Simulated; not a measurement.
# LaBi2ClO4: from the listed structure to its properties, part 2 of 4

Aim: for LaBi2ClO4, find the equilibrium cell and see whether it has a gap, which orbitals make up the states near it and how charge is shared.

DFT LDA, scalar-relativistic, plane waves, PAW.

## (3) Full relaxation

Edit input.yaml of step 2 so:

```diff
@@ -17,3 +17,3 @@
 kpoints:
-  mp_grid: { grid: [4, 4, 2] }
+  mp_grid: { grid: [8, 8, 4] }
 hamiltonian:
@@ -21,3 +21,3 @@
 scf:
-  occupations: { method: gaussian, width: 0.1 }
+  occupations: { method: gaussian, width: 0.02 }
 output:
@@ -26 +26,10 @@
   eigenvalues: true
+  write_density: true
+  write_potential: true
+  elf: true
+  volumetric_format: npy
+relax:
+  adjacent_minimum: "off"
+  f_tol: 0.005
+  max_steps: 80
+  cell: { stress_tol: 0.05 }
```

On the command line:

```console
dft run input.yaml --threads 2 --pin off --max-ram 5120MiB --backend cpu --events-out ev --progress --plain --runs-dir out
```

Log:

```text
Warning: RAYON_NUM_THREADS=2 ignored (pool sized by the plan → 2); use --threads N
Engine: dft, x86_64-unknown-linux-gnu
Pseudopotentials: kind: paw
Pseudopotential: La, paw, valence charge 11, recommended cutoff 420 eV (normal), La.paw
Pseudopotential: Bi, paw, valence charge 15, recommended cutoff 420 eV (normal), Bi.paw
Pseudopotential: Cl, paw, valence charge 7, recommended cutoff 420 eV (normal), Cl.paw
Pseudopotential: O, paw, valence charge 6, recommended cutoff 420 eV (normal), O.paw
Functional definition: SPW92
  exchange = slater_x
  correlation = pw_c
Crystal: 8 atoms, lattice volume = 148.503 Å³
Basis set: ecut = 420 eV, 2927 PW (Γ)
Bands: 44, of which v1, the nominal top of the filled ones, is band 36 counted from 1 (35 counted from 0)
Symmetry: 16 space group operations
Space group: P4/mmm (ITA 123), of the structure as read, at distance tolerance 5.3e-5 Å
k-points: 45 of 256
Non-local potential: La, projectors of the file, l = 0: 3, l = 1: 2, l = 2: 2, l = 3: 3
Non-local potential: Bi, projectors of the file, l = 0: 2, l = 1: 2, l = 2: 2, l = 3: 2
Non-local potential: Cl, projectors of the file, l = 0: 2, l = 1: 2, l = 2: 2
Non-local potential: O, projectors of the file, l = 0: 2, l = 1: 2, l = 2: 1
PAW form: soft (Blöchl's): semilocal exchange-correlation on the pseudo side does not see the compensation charge
PAW frozen core: La, regenerated for the run's functional, and the local potential with it (the file was generated under x = pbe(κ = 0.804, μ = 0.2195149727645171), c = pbe(β = 0.06672455060314922))
PAW frozen core: Bi, regenerated for the run's functional, and the local potential with it (the file was generated under x = pbe(κ = 0.804, μ = 0.2195149727645171), c = pbe(β = 0.06672455060314922))
PAW frozen core: Cl, regenerated for the run's functional, and the local potential with it (the file was generated under x = pbe(κ = 0.804, μ = 0.2195149727645171), c = pbe(β = 0.06672455060314922))
PAW frozen core: O, regenerated for the run's functional, and the local potential with it (the file was generated under x = pbe(κ = 0.804, μ = 0.2195149727645171), c = pbe(β = 0.06672455060314922))
PAW one-centre angular grid: La, 590 points (default); XC on 64 Gauss nodes
PAW one-centre angular grid: Bi, 590 points (default); XC on 64 Gauss nodes
PAW one-centre angular grid: Cl, 110 points (default); XC on 64 Gauss nodes
PAW one-centre angular grid: O, 110 points (default); XC on 64 Gauss nodes
Initial density: superposition of atomic densities (neutral atoms: chi_scale 0, normalization atom), corrected by the library's trained network
Initial wavefunctions: pseudopotential atomic-orbital guess
Functional: x = slater, c = lda
SCF iter   1: F=—  HF=-33519.016490 eV  |F-HF|=—  |Δ(HF+E_count)|=         —  Δρ=1.41e-2  dr2=2.96e-1  ethr=1.77e-3  ⟨swp⟩=5.7  Hψ=8148  notcnv=0
preconditioner: auto → Resta (q_TF=auto, 2.418 Å⁻¹)  ε∞=3.7  [insulator: Δε(μ)=1.039 eV  Ē_g=15.426 eV  σ=0.020 eV  W_gap=1.00  n_scr=38 (ndim 8)  ℏωp=25.5 eV  f_vac=0.017  D(μ)=0.00/eV (n_scr^D=0)  ε∞_Penn≈3.7]
SCF iter   2: F=—  HF=-33518.958554 eV  |F-HF|=—  |Δ(HF+E_count)|=   5.79e-2  Δρ=6.36e-3  dr2=4.98e-2  ethr=4.11e-4  ⟨swp⟩=2.8  Hψ=3844  notcnv=0  defer=140
SCF iter   3: F=—  HF=-33518.948699 eV  |F-HF|=—  |Δ(HF+E_count)|=   9.86e-3  Δρ=1.94e-3  dr2=4.39e-3  ethr=6.92e-5  ⟨swp⟩=2.9  Hψ=3002  notcnv=0  defer=140
SCF iter   4: F=—  HF=-33518.947487 eV  |F-HF|=—  |Δ(HF+E_count)|=   1.21e-3  Δρ=5.19e-4  dr2=4.02e-4  ethr=6.09e-6  ⟨swp⟩=2.3  Hψ=3069  notcnv=0  defer=140
SCF iter   5: F=—  HF=-33518.947415 eV  |F-HF|=—  |Δ(HF+E_count)|=   7.21e-5  Δρ=9.49e-5  dr2=1.48e-5  ethr=5.58e-7  ⟨swp⟩=2.1  Hψ=2315  notcnv=0  defer=140
SCF iter   6: F=—  HF=-33518.947433 eV  |F-HF|=—  |Δ(HF+E_count)|=   1.79e-5  Δρ=2.41e-5  dr2=9.82e-7  ethr=2.06e-8  ⟨swp⟩=2.3  Hψ=3323  notcnv=0  defer=140
SCF iter   7: F=-33518.947433 eV  HF=-33518.947433 eV  |F-HF|=1.61e-8  |Δ(HF+E_count)|=   3.45e-7  Δρ=6.44e-6  dr2=6.75e-8  ethr=1.39e-10  ⟨swp⟩=15.6  Hψ=17447  notcnv=0
SCF 1 converged in 7 iterations: F = -33518.947433 eV  dr2 = 6.75e-8
  Residual-converged pass: ⟨swp⟩=1.0  Hψ=2160  notcnv=0  max |occ|·‖R‖ = 7.0e-9 eV (tolerance 1.0e-8 eV)  dr2=6.75e-8  dr2_onsite=2.72e-9  max |Δocc| = 0.0e0
relax step   1: F+E_penalty+E_count = -33518.94743338 eV  Δ(F+E_penalty+E_count) = +0.000e0 eV  max|allowed force component| = 5.922e-1 eV/Å  Δτ_max = 0.0000 Å  P = -7.057 GPa  Ω = 148.503 Å³  (7 SCF iters, dr2 threshold 1.00e-7 eV, accepted)
Crystal: 8 atoms, lattice volume = 130.725 Å³
Basis set: ecut = 420 eV, 2565 PW (Γ)
Initial density: handed on by an earlier stage of this run
Initial wavefunctions: those handed on with the density
iter 1 solved again at ethr=9.02e-4 eV; its pass at ethr=3.10e-3 eV (dr2=6.50e-1 eV) is discarded
SCF iter   1: F=—  HF=-33519.253242 eV  |F-HF|=—  |Δ(HF+E_count)|=         —  Δρ=1.40e-2  dr2=6.50e-1  ethr=9.02e-4  ⟨swp⟩=1.6  Hψ=11121  notcnv=0
preconditioner: auto → Resta (q_TF=auto, 2.470 Å⁻¹)  ε∞=3.9  [insulator: Δε(μ)=1.240 eV  Ē_g=16.003 eV  σ=0.020 eV  W_gap=1.00  n_scr=38 (ndim 8)  ℏωp=27.2 eV  f_vac=0.002  D(μ)=0.00/eV (n_scr^D=0)  ε∞_Penn≈3.9]
SCF iter   2: F=—  HF=-33519.113637 eV  |F-HF|=—  |Δ(HF+E_count)|=   1.40e-1  Δρ=6.35e-3  dr2=7.48e-2  ethr=9.02e-4  ⟨swp⟩=4.2  Hψ=5325  notcnv=0  defer=108
SCF iter   3: F=—  HF=-33519.092821 eV  |F-HF|=—  |Δ(HF+E_count)|=   2.08e-2  Δρ=2.96e-3  dr2=1.88e-2  ethr=1.04e-4  ⟨swp⟩=4.0  Hψ=3666  notcnv=0  defer=140
SCF iter   4: F=—  HF=-33519.087306 eV  |F-HF|=—  |Δ(HF+E_count)|=   5.51e-3  Δρ=1.09e-3  dr2=1.81e-3  ethr=2.61e-5  ⟨swp⟩=3.7  Hψ=3709  notcnv=0  defer=143
SCF iter   5: F=—  HF=-33519.086863 eV  |F-HF|=—  |Δ(HF+E_count)|=   4.43e-4  Δρ=2.57e-4  dr2=1.17e-4  ethr=2.51e-6  ⟨swp⟩=2.2  Hψ=3340  notcnv=0  defer=144
SCF iter   6: F=—  HF=-33519.086845 eV  |F-HF|=—  |Δ(HF+E_count)|=   1.75e-5  Δρ=7.86e-5  dr2=7.71e-6  ethr=1.62e-7  ⟨swp⟩=2.0  Hψ=3088  notcnv=0  defer=144
SCF iter   7: F=-33519.086848 eV  HF=-33519.086848 eV  |F-HF|=5.16e-8  |Δ(HF+E_count)|=   2.45e-6  Δρ=1.24e-5  dr2=2.17e-7  ethr=1.11e-9  ⟨swp⟩=18.6  Hψ=21669  notcnv=0
the search or the solves at the SCF's close seem to have found levels that the self-consistency loop had missed (the run counts 1). By its estimate they hold under 1e-12 electrons; where the run keeps them, the occupations were computed again with them
SCF 2 converged in 7 iterations: F = -33519.086848 eV  dr2 = 2.17e-7
relax step   2: F+E_penalty+E_count = -33519.08684798 eV  Δ(F+E_penalty+E_count) = -1.394e-1 eV  max|allowed force component| = 5.273e-1 eV/Å  Δτ_max = 0.0422 Å  P = +6.848 GPa  Ω = 130.725 Å³  energy of the carried Pulay correction = +5.471e-2 eV  (7 SCF iters, dr2 threshold 8.00e-7 eV, accepted)
Crystal: 8 atoms, lattice volume = 135.045 Å³
Basis set: ecut = 420 eV, 2669 PW (Γ)
iter 1 solved again at ethr=1.86e-4 eV; its pass at ethr=3.10e-3 eV (dr2=1.34e-1 eV) is discarded
SCF iter   1: F=—  HF=-33519.280479 eV  |F-HF|=—  |Δ(HF+E_count)|=         —  Δρ=9.34e-3  dr2=1.35e-1  ethr=1.86e-4  ⟨swp⟩=2.2  Hψ=10816  notcnv=0
preconditioner: auto → Resta (q_TF=auto, 2.457 Å⁻¹)  ε∞=3.8  [insulator: Δε(μ)=1.152 eV  Ē_g=15.968 eV  σ=0.020 eV  W_gap=1.00  n_scr=38 (ndim 8)  ℏωp=26.7 eV  f_vac=0.016  D(μ)=0.00/eV (n_scr^D=0)  ε∞_Penn≈3.8]
SCF iter   2: F=—  HF=-33519.252888 eV  |F-HF|=—  |Δ(HF+E_count)|=   2.76e-2  Δρ=4.24e-3  dr2=2.04e-2  ethr=1.86e-4  ⟨swp⟩=4.7  Hψ=3970  notcnv=0  defer=35
SCF iter   3: F=—  HF=-33519.248728 eV  |F-HF|=—  |Δ(HF+E_count)|=   4.16e-3  Δρ=2.36e-3  dr2=5.78e-3  ethr=2.84e-5  ⟨swp⟩=4.0  Hψ=3484  notcnv=0  defer=75
SCF iter   4: F=—  HF=-33519.247574 eV  |F-HF|=—  |Δ(HF+E_count)|=   1.15e-3  Δρ=7.02e-4  dr2=8.12e-4  ethr=8.03e-6  ⟨swp⟩=2.3  Hψ=3424  notcnv=0  defer=109
SCF iter   5: F=—  HF=-33519.247436 eV  |F-HF|=—  |Δ(HF+E_count)|=   1.38e-4  Δρ=1.48e-4  dr2=3.97e-5  ethr=1.13e-6  ⟨swp⟩=2.0  Hψ=3435  notcnv=0  defer=123
SCF iter   6: F=—  HF=-33519.247451 eV  |F-HF|=—  |Δ(HF+E_count)|=   1.47e-5  Δρ=4.64e-5  dr2=2.92e-6  ethr=5.52e-8  ⟨swp⟩=2.1  Hψ=2573  notcnv=0  defer=123
SCF iter   7: F=-33519.247452 eV  HF=-33519.247452 eV  |F-HF|=9.54e-9  |Δ(HF+E_count)|=   1.01e-6  Δρ=8.60e-6  dr2=1.34e-7  ethr=1.11e-9  ⟨swp⟩=16.2  Hψ=19740  notcnv=0
SCF 3 converged in 7 iterations: F = -33519.247452 eV  dr2 = 1.34e-7
  Residual-converged pass: ⟨swp⟩=1.0  Hψ=2162  notcnv=0  max |occ|·‖R‖ = 7.0e-9 eV (tolerance 1.0e-8 eV)  dr2=1.34e-7  dr2_onsite=8.94e-9  max |Δocc| = 0.0e0
relax step   3: F+E_penalty+E_count = -33519.24745184 eV  Δ(F+E_penalty+E_count) = -1.606e-1 eV  max|allowed force component| = 2.337e-1 eV/Å  Δτ_max = 0.0804 Å  P = -0.510 GPa  Ω = 135.045 Å³  energy of the carried Pulay correction = +4.078e-2 eV  (7 SCF iters, dr2 threshold 8.00e-7 eV, accepted)
[... 10 lines left out ...]
relax step   4: F+E_penalty+E_count = -33519.24449466 eV  Δ(F+E_penalty+E_count) = +2.957e-3 eV  max|allowed force component| = 2.083e-1 eV/Å  Δτ_max = 0.0499 Å  P = -0.367 GPa  Ω = 136.416 Å³  energy of the carried Pulay correction = +3.645e-2 eV  (6 SCF iters, dr2 threshold 8.00e-7 eV, accepted)
[... 13 lines left out ...]
relax step   5: F+E_penalty+E_count = -33519.25490409 eV  Δ(F+E_penalty+E_count) = -1.041e-2 eV  max|allowed force component| = 1.109e-2 eV/Å  Δτ_max = 0.0227 Å  P = -0.018 GPa  Ω = 135.347 Å³  energy of the carried Pulay correction = +3.982e-2 eV  (6 SCF iters, dr2 threshold 8.00e-7 eV, accepted)
[... 10 lines left out ...]
relax step   6: F+E_penalty+E_count = -33519.25476654 eV  Δ(F+E_penalty+E_count) = +1.376e-4 eV  max|allowed force component| = 3.100e-4 eV/Å  Δτ_max = 0.0015 Å  P = -0.004 GPa  Ω = 135.398 Å³  energy of the carried Pulay correction = +3.966e-2 eV  (6 SCF iters, dr2 threshold 7.69e-9 eV, accepted)
[... 10 lines left out ...]
relax step   7: F+E_penalty+E_count = -33519.22904138 eV  Δ(F+E_penalty+E_count) = +2.573e-2 eV  max|allowed force component| = 8.276e-4 eV/Å  Δτ_max = 0.0000 Å  P = -0.311 GPa  Ω = 135.398 Å³  stress off target by 3.62e-1 GPa  SCF on the basis re-selected at this cell (its energy is not comparable with the rows above)  (6 SCF iters)
[... 10 lines left out ...]
relax step   8: F+E_penalty+E_count = -33519.23159555 eV  Δ(F+E_penalty+E_count) = -2.554e-3 eV  max|allowed force component| = 1.341e-3 eV/Å  Δτ_max = 0.0070 Å  P = +0.010 GPa  Ω = 134.791 Å³  energy of the carried Pulay correction = +1.936e-3 eV  (5 SCF iters, dr2 threshold 3.28e-7 eV, accepted)
iter 1 solved again at ethr=2.95e-8 eV; its pass at ethr=3.10e-3 eV (dr2=2.13e-5 eV) is discarded
SCF iter   1: F=—  HF=-33519.229869 eV  |F-HF|=—  |Δ(HF+E_count)|=         —  Δρ=3.53e-5  dr2=4.01e-7  ethr=2.95e-8  ⟨swp⟩=4.0  Hψ=15916  notcnv=0
preconditioner: auto → Resta (q_TF=auto, 2.458 Å⁻¹)  ε∞=3.8  [insulator: Δε(μ)=1.127 eV  Ē_g=15.923 eV  σ=0.020 eV  W_gap=1.00  n_scr=38 (ndim 8)  ℏωp=26.8 eV  f_vac=0.011  D(μ)=0.00/eV (n_scr^D=0)  ε∞_Penn≈3.8]
SCF iter   2: F=—  HF=-33519.229865 eV  |F-HF|=—  |Δ(HF+E_count)|=   3.70e-6  Δρ=1.78e-5  dr2=1.54e-7  ethr=5.58e-10  ⟨swp⟩=2.0  Hψ=2662  notcnv=0
SCF iter   3: F=—  HF=-33519.229865 eV  |F-HF|=—  |Δ(HF+E_count)|=   1.95e-8  Δρ=7.91e-6  dr2=5.01e-8  ethr=2.14e-10  ⟨swp⟩=2.0  Hψ=2664  notcnv=0
SCF iter   4: F=—  HF=-33519.229865 eV  |F-HF|=—  |Δ(HF+E_count)|=   3.63e-9  Δρ=1.23e-6  dr2=2.38e-9  ethr=6.96e-11  ⟨swp⟩=2.0  Hψ=2947  notcnv=0
SCF iter   5: F=—  HF=-33519.229865 eV  |F-HF|=—  |Δ(HF+E_count)|=  1.82e-10  Δρ=3.17e-7  dr2=1.80e-10  ethr=3.31e-12  ⟨swp⟩=2.0  Hψ=3327  notcnv=0
SCF iter   6: F=-33519.229865 eV  HF=-33519.229865 eV  |F-HF|=2.18e-11  |Δ(HF+E_count)|=  7.28e-12  Δρ=7.90e-8  dr2=8.52e-12  ethr=1.00e-12  ⟨swp⟩=6.8  Hψ=10416  notcnv=0
SCF 9 converged in 6 iterations: F = -33519.229865 eV  dr2 = 8.52e-12
relax step   9: F+E_penalty+E_count = -33519.22986510 eV  Δ(F+E_penalty+E_count) = +1.730e-3 eV  max|allowed force component| = 1.194e-3 eV/Å  Δτ_max = 0.0000 Å  P = -0.003 GPa  Ω = 134.791 Å³  stress off target by 4.78e-3 GPa  SCF on the basis re-selected at this cell (its energy is not comparable with the rows above)  (6 SCF iters)
basis re-selected at this cell: Δ(F+E_penalty+E_count) = +1.730e-3 eV, ΔP = -0.013 GPa vs the last step (what re-selecting the basis moved, of the pressure what is left beyond the Pulay correction that the steps carried, after the strain that the cell walked since its last selection, with what the two solves' SCF thresholds leave and, on support functions, any second-order correction that the steps lacked; it is no measure of the basis error at this ecutwfc). This SCF's stress stands 4.78e-3 GPa from its target on what of the cell is left free (relax.cell.stress_tol is 5.00e-2 GPa) and its largest allowed force component is 1.19e-3 eV/Å (relax.f_tol is 5.00e-3 eV/Å): within both
SCF converged after 6 iterations
Free energy (F): -33519.229865 eV
Harris-Foulkes:  -33519.229865 eV  (|F-HF|=2.18e-11)
Internal energy: -33519.229865 eV  (E = F + TS)
E sigma→0 (E₀):  -33519.229865 eV
Fermi energy:    9.432068 eV
--- Per-component energies (eV) ---
  E_band       = -182.357503
  E_kinetic    = 1659.800487
  E_local      = -5083.799699  (includes V_loc(G=0)·N_el)
  E_nonlocal   = 1467.741146
  E_hartree    = 1752.477816
  E_xc         = -838.696654
  E_vxc        = -935.406775  (∫ρ·V_xc dr)
  E_paw        = -27166.323457  (= ΣΔE_a)
  E_vpaw       = -795.657134  (= ΣTr[D̂ρ^β])
  E_aug_tail   = 0.008911  (compensation charges beyond the density's cutoff)
  E_ewald      = -5311.329540
  E_core_change = 0.891124  (= ΣΔE_core)
  E_smearing   = -0.000000  (= −TS)
  E_closure    = -0.000000  (closes the sum)
  Σ components = -33519.229865   (vs F -33519.229865, Δ=0.00e0)
--- Forces (eV/Å), atoms counted from 1 ---
  atom   1  La    -0.00000000     0.00000000     0.00000000
  atom   2  Bi     0.00000000     0.00000000    -0.00119395
  atom   3  Bi     0.00000000    -0.00000000     0.00119395
  atom   4  Cl     0.00000000     0.00000000     0.00000000
  atom   5  O      0.00000000     0.00000000     0.00072955
  atom   6  O      0.00000000    -0.00000000    -0.00072955
  atom   7  O      0.00000000    -0.00000000     0.00072955
  atom   8  O      0.00000000     0.00000000    -0.00072955
  max |Σ_I F_I| component: 2.17e-19 eV/Å
--- Stress (GPa, compression-positive) ---
       -0.001622       0.000000       0.000000
        0.000000      -0.001622       0.000000
        0.000000       0.000000      -0.004776
  P = ⅓ Tr σ = -0.0027 GPa (-0.027 kbar)
--- Band table (eV; the first three rows and the last of 45) ---
  k-point 0: bands = ["-20.3878", "-12.9002", "-12.8965", "-12.7521", "-12.7265", "-12.7265", "-12.7177", "-12.7157", "-12.7157", "-12.6043", "-12.6034", "-9.2153", "-8.5329", "-6.5094", "-6.2954", "-4.8476", "-4.1247", "-4.1247", "-3.1819", "0.8671", "1.2493", "4.6346", "4.6346", "5.1443", "5.1443", "6.3729", "6.7256", "7.2604", "7.3599", "7.3599", "7.7639", "7.7639", "7.7922", "8.4327", "8.4327", "8.4928", "9.9955", "12.9208", "14.4882", "14.4882", "14.5031", "14.5619", "14.6994", "14.6994"]
  k-point 1: bands = ["-20.3878", "-12.8997", "-12.8970", "-12.7520", "-12.7261", "-12.7261", "-12.7178", "-12.7161", "-12.7161", "-12.6043", "-12.6034", "-9.2239", "-8.5193", "-6.5093", "-6.2954", "-4.8716", "-4.1247", "-4.1247", "-3.1546", "0.8426", "1.2599", "4.5922", "4.5922", "5.2076", "5.2076", "6.3756", "6.7983", "7.2476", "7.3315", "7.3315", "7.7711", "7.7711", "7.7863", "8.3476", "8.4234", "8.4234", "10.1898", "12.6401", "14.4448", "14.4448", "14.5031", "14.6556", "14.8169", "14.8169"]
  k-point 2: bands = ["-20.3878", "-12.8990", "-12.8977", "-12.7519", "-12.7256", "-12.7256", "-12.7178", "-12.7166", "-12.7166", "-12.6043", "-12.6034", "-9.2322", "-8.5060", "-6.5093", "-6.2954", "-4.8951", "-4.1246", "-4.1246", "-3.1277", "0.8192", "1.2694", "4.5567", "4.5567", "5.2646", "5.2646", "6.3786", "6.8800", "7.2374", "7.3027", "7.3027", "7.7778", "7.7778", "7.7810", "8.2041", "8.4137", "8.4137", "10.3979", "12.3570", "14.4212", "14.4212", "14.5031", "14.7375", "14.8681", "14.8681"]
  k-point 44: bands = ["-20.2218", "-12.8396", "-12.8396", "-12.8395", "-12.8395", "-12.7042", "-12.6687", "-12.6449", "-12.6395", "-12.6382", "-12.6376", "-8.1041", "-8.1041", "-7.2313", "-7.2313", "-4.4778", "-4.3320", "-3.2552", "-3.2552", "-1.5059", "-1.4336", "5.2521", "5.2521", "5.5121", "5.8636", "6.4340", "6.5723", "6.5723", "7.1552", "7.1552", "7.3355", "7.4225", "8.1548", "8.2398", "8.4288", "8.6297", "13.1749", "13.1749", "13.4676", "13.9020", "14.2518", "14.2518", "14.4996", "14.4996"]
--- Relaxed structure (7 steps of the walk, 7 accepted, 2 SCFs on fresh bases) ---
  F+E_penalty+E_count = -33519.22986510 eV   max|allowed force component| = 1.194e-3 eV/Å   (the final SCF, on the basis selected at the relaxed cell)
  cell:  # Å, volume = 134.7914 Å³
    - [3.8980980695811263, -1.1605703076063581e-33, 0.0]
    - [-8.704277307047684e-34, 3.898098069581126, 0.0]
    - [0.0, 0.0, 8.870675568750494]
  atoms:
    - { symbol: La, position: [-2.9190968935786636e-34, -6.219760442161128e-35, 1.1471428513732833e-19] }
    - { symbol: Bi, position: [0.5, 0.49999999999999994, 0.28916946377519415] }
    - { symbol: Bi, position: [0.5, 0.49999999999999994, 0.710830536224806] }
    - { symbol: Cl, position: [-3.239249823757942e-35, 1.5459520174157717e-35, 0.5] }
    - { symbol: O, position: [-1.2023416376394113e-35, 0.49999999999999994, 0.168348304704403] }
    - { symbol: O, position: [2.4188284710157556e-35, 0.49999999999999994, 0.8316516952955969] }
    - { symbol: O, position: [0.5, 3.76615836495877e-36, 0.168348304704403] }
    - { symbol: O, position: [0.5, 3.76615836495877e-36, 0.8316516952955969] }
```

It took 3.2 min on 2 threads of Intel Xeon at 2.50GHz (Skylake/Cascade Lake), shared host; peak memory 0.61 GiB.

Step by step:

```
step  E - E(step 1) (eV/cell)  largest force component (eV/Å)  pressure (GPa)  volume (Å³)
   1                   0.0000                          0.5922           -7.06       148.50
   2                  -0.1394                          0.5273            6.85       130.72
   3                  -0.3000                          0.2337           -0.51       135.05
   4                  -0.2971                          0.2083           -0.37       136.42
   5                  -0.3075                          0.0111           -0.02       135.35
   6                  -0.3073                          0.0003            0.00       135.40
   7                  -0.2816                          0.0008           -0.31       135.40
   8                  -0.2842                          0.0013            0.01       134.79
   9                  -0.2824                          0.0012            0.00       134.79
```

Step 1 is the start. Steps 7, 9 each repeat the geometry before them on a plane-wave basis chosen anew, so the energy can jump there without any move. The walk judges its steps with a correction for the finite basis (Pulay term) that this column leaves out, so accepted steps can climb here and lower ones be refused.

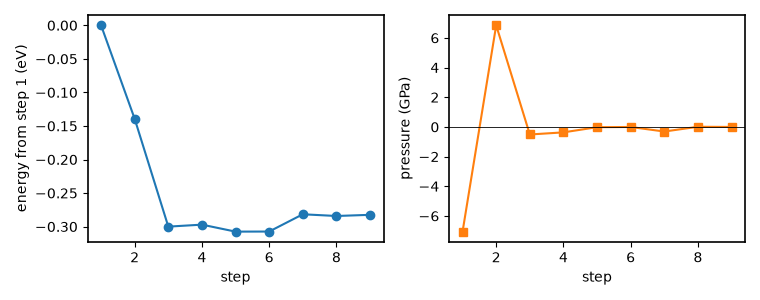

Energy and pressure along the relaxation.

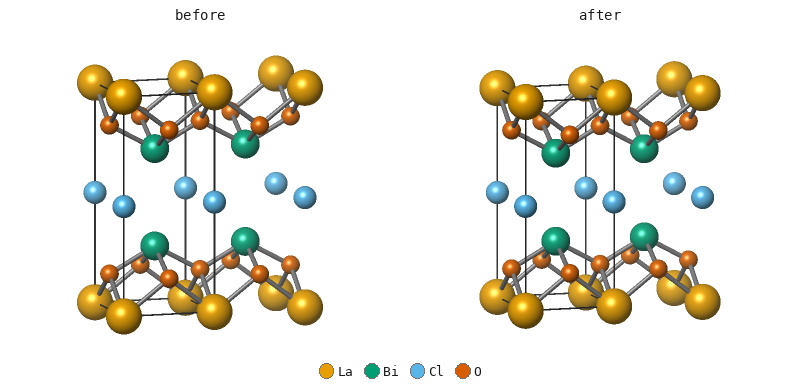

The structure before (left) and after (right) the relaxation, drawn at the same scale.

|  | before | after | change |
| --- | --- | --- | --- |
| a (Å) | 3.989 | 3.898 | -2.3 % |
| b (Å) | 3.989 | 3.898 | -2.3 % |
| c (Å) | 9.333 | 8.871 | -5.0 % |
| volume (Å³/atom) | 18.56 | 16.85 | -9.2 % |
| shortest distance (Å) | 2.273 | 2.224 | -2.1 % |
| space group (0.01 Å) | P4/mmm | P4/mmm | same |

Forces and stress were held to the start's 16 operations: a distortion of lower symmetry was not tested.

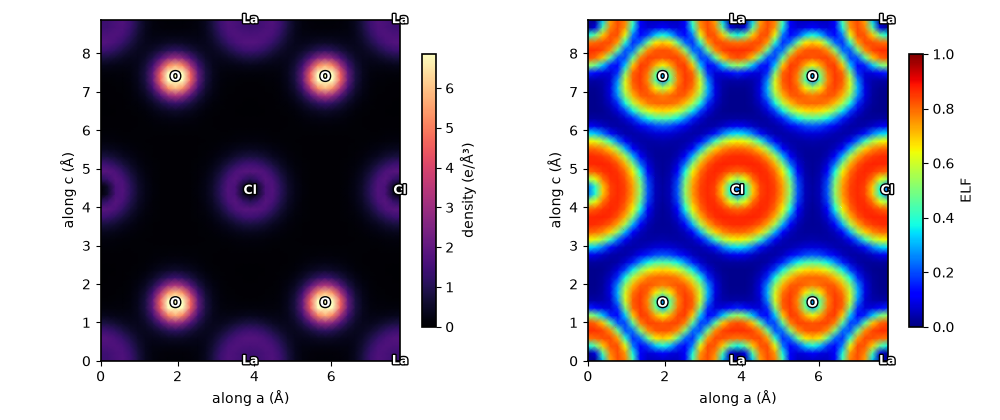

Density (left) and ELF (right) in a lattice plane of the grid's cell (edges 3.90 and 8.87 Å, at 0.000 of the third edge), which holds La and Cl and O. Only atoms in the plane are labelled. Both are smooth fields of the valence electrons: close to the nuclei they are not physical.

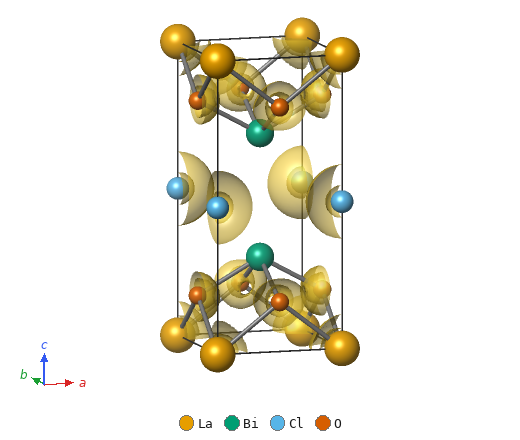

Surface of ELF = 0.79, drawn in one cell.

The highest ELF values outside the cores: 0.87 in the shell around Cl, 0.8 Å from Cl; 0.85 in the shell around O, 0.6 Å from O; 0.52 beside Bi, off the lines to its neighbours, 1.2 Å from Bi.

[end of part 2 of 4]
